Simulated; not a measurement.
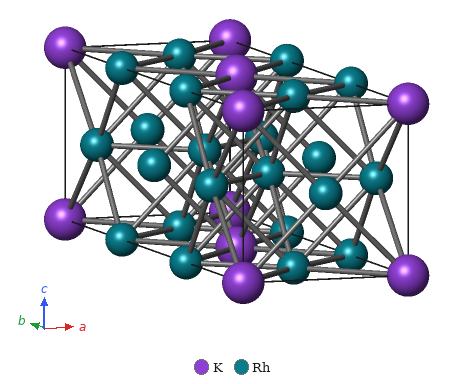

Ball-and-stick representation of a periodic structure, projected slightly off an axis. The frame is the conventional unit cell; atoms at its boundary are shown with their periodic copies. Cell: a = 4.00 Å, b = 12.25 Å, c = 3.96 Å, α = 90.00°, β = 90.00°, γ = 90.00°.

The cell started as a structure type filled with these elements by a generator (whether the compound takes this form wasn't checked). Earlier steps of the study, as a rule a relaxation of our own, may have changed the cell and positions, so they can lie some per cent off the listed ones. The program was used for an electronic-structure calculation on it.

> What is this?

Formula: KRh5. The structure has Cmmm (No. 65) symmetry and a base-centred orthorhombic lattice. Atoms per cell: 12 (2 K, 10 Rh).

Results below were computed with an electronic-structure code, DFT PBE, scalar-relativistic, plane waves, PAW; the settings were plane waves up to 420 eV, k-points about 0.17 Å⁻¹ apart, Gaussian smearing of 0.1 eV, no spin polarisation.

> Predict the gap.

A metal: bands cross the Fermi level.

> State the Bader charges by element.

K +0.56 e; Rh -0.23 to -0.07 e.

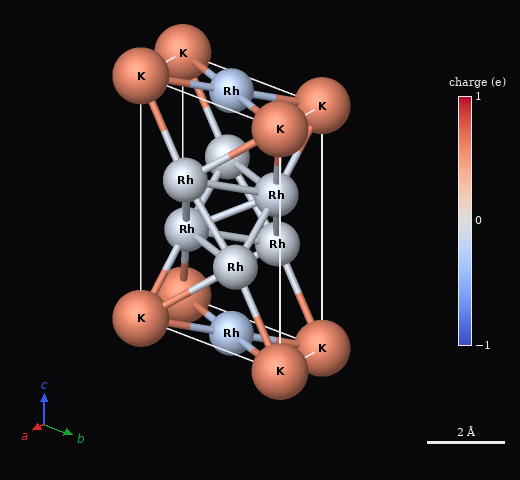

The atoms coloured by those charges. The run's cell of 6 atoms is drawn in a reduced setting, so axes and origin can differ from the first picture.

> Has the structure come to rest?

Yes. All forces vanish to within 0.01 eV/Å. The pressure is 0.0 GPa, close to zero.

Cost: the PBE single point behind this (6 atoms in its input) needed 2.5 min (wall time) on one thread of Intel Xeon Platinum 8375C (Ice Lake), with a peak memory of 1.4 GiB. The command was `dft run input.yaml --threads 1 --pin off --max-ram 2560MiB --backend cpu --events-out ev --progress --plain --runs-dir out`. The host was shared, and the program was a development build.
